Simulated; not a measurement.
Given this structure:

```
CELL_PARAMETERS angstrom
4.10602 0.00000 0.00000
0.00000 4.10602 0.00000
0.00000 0.00000 9.31528
ATOMIC_POSITIONS crystal
Cd 0.00000 0.50000 0.25000
Cd 0.50000 0.00000 0.25000
Cd 0.50000 0.50000 0.00000
Ir 0.00000 0.00000 0.00000
Cd 0.50000 0.00000 0.75000
Cd 0.00000 0.50000 0.75000
Cd 0.00000 0.00000 0.50000
Ir 0.50000 0.50000 0.50000
```

Describe what this structure looks like.

The structure is one of Cd3Ir. It belongs to space group I4/mmm (No. 139) and has a body-centred tetragonal lattice. Content of the cell: 6 Cd, 2 Ir (Z = 2). Cd bonds to eight Cd and four Ir in a distorted cuboctahedral arrangement (2.90 to 3.10 Å to Cd, 2.90 to 3.10 Å to Ir). Ir bonds to twelve Cd in a distorted cuboctahedral arrangement at 2.90 to 3.10 Å. The bonds build a three-dimensional framework.

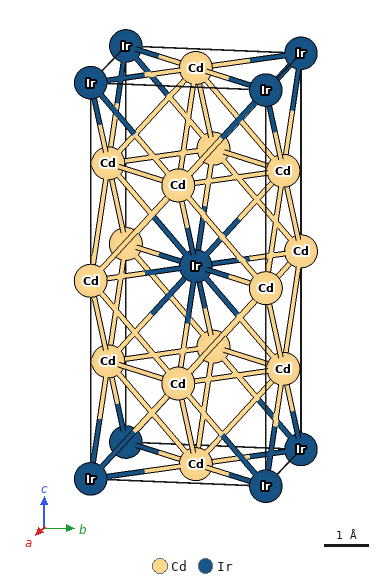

The crystal in a ball-and-stick representation, seen slightly off an axis. The conventional unit cell is drawn as a box. Colours: cadmium orange, iridium blue.

The structure was taken from a structure listed in the Materials Project. The cell was then strained or its atoms displaced on purpose. It was the input of a calculation with the program.

At this level of theory the cell isn't at rest (stretched, at -10 GPa), so its distances can differ from those at equilibrium, the more so the softer the solid.

Run time: the PBEsol single point behind this (4 atoms in its input) needed 80 s of wall time on one thread (processor not recorded). The program was a development build.
